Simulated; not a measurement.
## Run report: C2H7AlS, single-point calculation

The run: single-point calculation of C2H7AlS. Method and program: RKS wB97X-V/def2-TZVPP.

The geometry comes from this level: PBE0-D4/def2-TZVP.

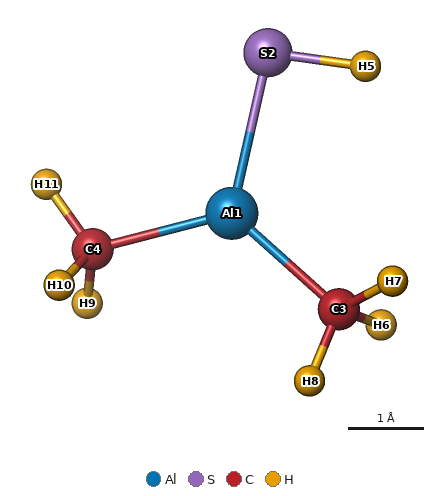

The structure as given in the input (ball-and-stick view, seen at a tilt; atoms are numbered from 1 in the order of the input). Sticks mark near contacts.

### Key numbers

| quantity | value |
| --- | --- |
| outcome | converged |
| total energy | −19620.4407 eV |
| SCF solution under orbital rotations | stable |
| hardware | 4 threads of Arm Neoverse V2, 23 GiB of memory available, shared host |
| wall time | 6 s (CPU time 22 s) |
| peak memory | 0.61 GiB |

### The input
```yaml
crystal:
  periodic: [false, false, false]
  atoms:
    - {symbol: Al, position_ang: [0.421684, 0.147462, 0.197487]}
    - {symbol: S, position_ang: [1.978544, 1.331429, -0.800390]}
    - {symbol: C, position_ang: [-1.174508, 1.052198, 0.858958]}
    - {symbol: C, position_ang: [0.765870, -1.761122, 0.372967]}
    - {symbol: H, position_ang: [1.313724, 2.492951, -0.681535]}
    - {symbol: H, position_ang: [-0.975903, 1.508372, 1.835117]}
    - {symbol: H, position_ang: [-1.500985, 1.855476, 0.193027]}
    - {symbol: H, position_ang: [-2.010122, 0.359373, 0.991168]}
    - {symbol: H, position_ang: [0.691878, -2.078839, 1.418260]}
    - {symbol: H, position_ang: [0.022063, -2.342220, -0.182736]}
    - {symbol: H, position_ang: [1.753880, -2.045690, 0.003965]}
basis:
  gaussian: {orbitals: def2-TZVPP}
hamiltonian: {xc: {name: wB97X-V}}
```

Command:
```bash
dft run in.yaml --threads 4 --pin off --events-out ev --progress --plain --max-ram 9574MiB
```

### The program's output
```
Functional definition: wB97X-V
  name "wB97X-V"
  cite "Mardirossian & Head-Gordon, Phys. Chem. Chem. Phys. 16, 9904 (2014) doi:10.1039/C3CP54374A"
  cite "Becke, J. Chem. Phys. 107, 8554 (1997) doi:10.1063/1.475007"
  cite "Vydrov & Van Voorhis, J. Chem. Phys. 133, 244103 (2010) doi:10.1063/1.3521275"
  parameter omega = 0.3/bohr
  parameter cx = 0.167
  parameter cx1 = 0.603
  parameter cx2 = 1.194
  parameter css0 = 0.556
  parameter css1 = -0.257
  parameter cos0 = 1.219
  parameter cos1 = -1.850
  parameter b = 6.0
  parameter c = 0.01
  exchange = spin_sum(e_x_unif_sr(omega)*poly(b97_u_x, 1 - cx, cx1, cx2)) + cx*exact_x_sr(omega) + exact_x_lr(omega)
  correlation = spin_sum(e_c_pw_same_spin*poly(b97_u_same, css0, css1))
      + integral(e_c_pw_opposite_spin*poly(b97_u_opposite, cos0, cos1)) + vv10(b, c)
1352 factors; their error is unknown
333 factors; integrals over basis functions are off by at most 1.2e-5 eV
mean field evaluation 1: about -19614.8763 eV, gradient 5.0e1 eV
mean field evaluation 2: about -19617.7534 eV, gradient 3.4e1 eV
mean field evaluation 4: about -19620.4302 eV, gradient 9.1e-1 eV
mean field evaluation 8: about -19620.4405 eV, gradient 3.7e-1 eV
mean field evaluation 16: about -19620.4407 eV, gradient 2.2e-5 eV
mean field -19620.44069437 eV, -721.0378963058 hartree, gradient 2.2e-5 eV, S^2 0.000000; 0 other end points of the search recorded, 0 dependent functions left out
reference -19620.44069220 eV, -721.0378962259 hartree; 24, 24 occupied and 220, 220 virtual orbitals, 1352 factors
Total energy: -19620.44069220 eV, -721.0378962259 hartree
```
